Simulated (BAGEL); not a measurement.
# C2H5N (N-methylmethanimine): B3LYP/aug-cc-pVDZ (density fitting with qzvpp-jkfit)

Aim: the energy change on altering one bond length of C2H5N (N-methylmethanimine) at B3LYP/aug-cc-pVDZ (density fitting with qzvpp-jkfit), from 2 runs. 

The results are computed with BAGEL 1.2.2.

23 further runs of the same task are left out: 2 that didn't finish, 21 set aside as unsound or not needed.

**What was measured.**

From NIST CCCBDB, for the gas: dipole moment 1.53 D.

The runs below are set against these values where they give the same quantity.

### Step 1. The system as given

C2H5N: 8 atoms, total charge 0, spin state singlet. As SMILES, `C=NC`. Geometry: relaxed at PBE0-D4/def2-TZVP.

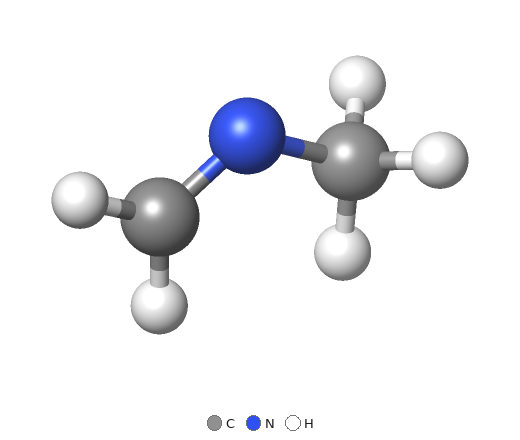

Viewed from a chosen angle; carbon grey, nitrogen blue, hydrogen white.

### Step 2. The energy at B3LYP/aug-cc-pVDZ (density fitting with qzvpp-jkfit)

Input file job.json:

```json
{ "bagel" : [

{
  "title" : "molecule",
  "basis" : "aug-cc-pvdz.json",
  "df_basis" : "qzvpp-jkfit",
  "angstrom" : true,
  "geometry" : [
    { "atom" : "C", "xyz" : [   -0.710300,    0.748600,   -0.789300 ] },
    { "atom" : "N", "xyz" : [    0.446000,    0.313400,   -0.558400 ] },
    { "atom" : "C", "xyz" : [    0.623700,   -0.564000,    0.568100 ] },
    { "atom" : "H", "xyz" : [   -1.585200,    0.492200,   -0.173900 ] },
    { "atom" : "H", "xyz" : [   -0.872600,    1.413800,   -1.636900 ] },
    { "atom" : "H", "xyz" : [   -0.302900,   -0.759200,    1.127700 ] },
    { "atom" : "H", "xyz" : [    1.036200,   -1.514100,    0.218000 ] },
    { "atom" : "H", "xyz" : [    1.365100,   -0.130600,    1.244700 ] }
  ]
},
{
  "title" : "ks",
  "xc_func" : "b3lyp"
},
{
  "title" : "print",
  "file" : "orbitals.molden",
  "orbitals" : true
}

]}
```

The basis set aug-cc-pVDZ is read from a file made from the Basis Set Exchange's data (not shown).

The run is started by

```console
BAGEL_NUM_THREADS=1 BAGEL job.json > job.out
```

Standard output:

```text
* using 1 threads per process

  ===============================================================
  ===============================================================

  *** Geometry ***

  { "atom" : "C", "xyz" : [     -1.342272,      1.414649,     -1.491561 ] },
  { "atom" : "N", "xyz" : [      0.842818,      0.592240,     -1.055223 ] },
  { "atom" : "C", "xyz" : [      1.178622,     -1.065806,      1.073553 ] },
  { "atom" : "H", "xyz" : [     -2.995594,      0.930123,     -0.328623 ] },
  { "atom" : "H", "xyz" : [     -1.648975,      2.671695,     -3.093293 ] },
  { "atom" : "H", "xyz" : [     -0.572398,     -1.434680,      2.131044 ] },
  { "atom" : "H", "xyz" : [      1.958134,     -2.861234,      0.411960 ] },
  { "atom" : "H", "xyz" : [      2.579665,     -0.246798,      2.352142 ] },

  Number of auxiliary basis functions:      317

  Since a DF basis is specified, we compute 2- and 3-index integrals:
    o Being stored without compression. Storage requirement is 0.033 GB

  Number of basis functions:      114
  Number of electrons      :       24

    * METHOD: MOLECULE                             0.37

  *** Kohn-Sham DFT ***

    * Removing 13497 points whose weight is below 1.00e-10
    * Grid points: 105751

  === Nuclear Repulsion ===
    72.5132543014

       - DIIS with orbital gradients will be used.

  === KS iteration (b3lyp / aug-cc-pvdz.json) ===
      0       -110.40908518          0.09290476           0.92
      1       -110.72250738          0.14664413           0.87
      2       -113.63422244          0.13922337           0.84
      3       -132.14768918          0.05346001           0.68
      4       -132.62312881          0.04442988           0.49
      5       -133.82355547          0.01725974           0.57
      6       -133.81964698          0.01644884           0.83
      7       -133.94123966          0.00604907           0.88
      8       -133.95721286          0.00166690           0.74
      9       -133.95860243          0.00017383           0.50
     10       -133.95861839          0.00002528           0.50
     11       -133.95861871          0.00000286           0.49
     12       -133.95861872          0.00000154           0.68
     13       -133.95861872          0.00000029           0.49
     14       -133.95861872          0.00000011           0.58
     15       -133.95861872          0.00000005           0.48
     16       -133.95861872          0.00000002           0.48
     17       -133.95861872          0.00000001           0.63
    * SCF iteration converged.

    * Permanent dipole moment:
           (    0.479777,     0.132203,    -0.324228) a.u.

    * METHOD: KS                                  13.64

    * METHOD: PRINT                                0.02

  ===============================================================
```

Run time: 14 s. Hardware: 1 thread of Intel Xeon Platinum 8259CL at 2.50GHz (Skylake/Cascade Lake), shared host; peak memory 0.53 GiB.

### Step 3. The distorted shape, same level

Input file calc.json:

```json
{ "bagel": [

{
  "title": "molecule",
  "basis": "aug-cc-pvdz.json",
  "df_basis": "qzvpp-jkfit",
  "angstrom": true,
  "geometry": [
    { "atom": "C", "xyz": [      -0.579027,       0.787071,      -0.881637 ] },
    { "atom": "N", "xyz": [       0.577273,       0.351871,      -0.650737 ] },
    { "atom": "C", "xyz": [       0.754973,      -0.525529,       0.475763 ] },
    { "atom": "H", "xyz": [      -1.585200,       0.492200,      -0.173900 ] },
    { "atom": "H", "xyz": [      -0.741327,       1.452271,      -1.729237 ] },
    { "atom": "H", "xyz": [      -0.171627,      -0.720729,       1.035363 ] },
    { "atom": "H", "xyz": [       1.167473,      -1.475629,       0.125663 ] },
    { "atom": "H", "xyz": [       1.496373,      -0.092129,       1.152363 ] }
  ]
},

{
  "title": "ks",
  "xc_func": "b3lyp"
},

{
  "title": "print",
  "file": "orbitals.molden",
  "orbitals": true
}

]}
```

The basis set aug-cc-pVDZ is read from a file made from the Basis Set Exchange's data (not shown).

The run is started by

```console
BAGEL_NUM_THREADS=1 BAGEL calc.json > calc.out
```

Standard output:

```text
* using 1 threads per process

  ===============================================================
  ===============================================================

  *** Geometry ***

  { "atom" : "C", "xyz" : [     -1.094202,      1.487349,     -1.666052 ] },
  { "atom" : "N", "xyz" : [      1.090888,      0.664940,     -1.229715 ] },
  { "atom" : "C", "xyz" : [      1.426692,     -0.993106,      0.899062 ] },
  { "atom" : "H", "xyz" : [     -2.995594,      0.930123,     -0.328623 ] },
  { "atom" : "H", "xyz" : [     -1.400905,      2.744394,     -3.267784 ] },
  { "atom" : "H", "xyz" : [     -0.324328,     -1.361980,      1.956553 ] },
  { "atom" : "H", "xyz" : [      2.206204,     -2.788535,      0.237469 ] },
  { "atom" : "H", "xyz" : [      2.827735,     -0.174099,      2.177650 ] },

  Number of auxiliary basis functions:      317

  Since a DF basis is specified, we compute 2- and 3-index integrals:
    o Being stored without compression. Storage requirement is 0.033 GB

  Number of basis functions:      114
  Number of electrons      :       24

    * METHOD: MOLECULE                             0.20

  *** Kohn-Sham DFT ***

    * Removing 13287 points whose weight is below 1.00e-10
    * Grid points: 105961

  === Nuclear Repulsion ===
    71.9580245172

       - DIIS with orbital gradients will be used.

  === KS iteration (b3lyp / aug-cc-pvdz.json) ===
      0       -110.40664278          0.09250747           0.94
      1       -110.36769658          0.14516542           0.88
      2       -113.63013394          0.13733677           0.61
      3       -132.05045891          0.05339064           0.50
      4       -132.59638954          0.04436502           0.49
      5       -133.81890861          0.01668455           0.49
      6       -133.81569899          0.01595148           0.50
      7       -133.92920479          0.00619501           0.49
      8       -133.94682419          0.00163837           0.50
      9       -133.94813626          0.00038080           0.56
     10       -133.94820289          0.00007570           0.54
     11       -133.94820513          0.00001059           0.52
     12       -133.94820519          0.00000130           0.49
     13       -133.94820519          0.00000021           0.50
     14       -133.94820519          0.00000008           0.86
     15       -133.94820519          0.00000004           0.83
     16       -133.94820519          0.00000004           0.83
     17       -133.94820519          0.00000001           0.57
    * SCF iteration converged.

    * Permanent dipole moment:
           (    0.398242,     0.126236,    -0.291054) a.u.

    * METHOD: KS                                  12.64

    * METHOD: PRINT                                0.02

  ===============================================================
```

It took 13 s on 1 thread of Intel Xeon Platinum 8259CL at 2.50GHz (Skylake/Cascade Lake), shared host; peak memory 0.53 GiB.

### Step 4. Outcome

At B3LYP/aug-cc-pVDZ (density fitting with qzvpp-jkfit):

| quantity | value |
| --- | --- |
| first shape: total energy | -133.95862 Eh |
| first shape: dipole moment | 1.51 D |
| first shape: HOMO energy | -7.16 eV |
| first shape: LUMO energy | -0.71 eV |
| first shape: HOMO–LUMO gap | 6.44 eV |
| distorted shape: total energy | -133.94821 Eh |
| distorted shape: dipole moment | 1.29 D |
| distorted shape: HOMO energy | -7.24 eV |
| distorted shape: LUMO energy | -0.73 eV |
| distorted shape: HOMO–LUMO gap | 6.50 eV |
| energy change with the C1–H4 bond stretched from 1.100 to 1.265 Å | 0.283 eV |

With the C1–H4 bond stretched from 1.100 to 1.265 Å the energy rises by 0.28 eV (6.5 kcal/mol). The first shape isn't relaxed at this level, so the change isn't measured from a minimum. The measured dipole moment is 1.53 D (NIST CCCBDB); the computed value is 0.02 D (1.3 %) too low.
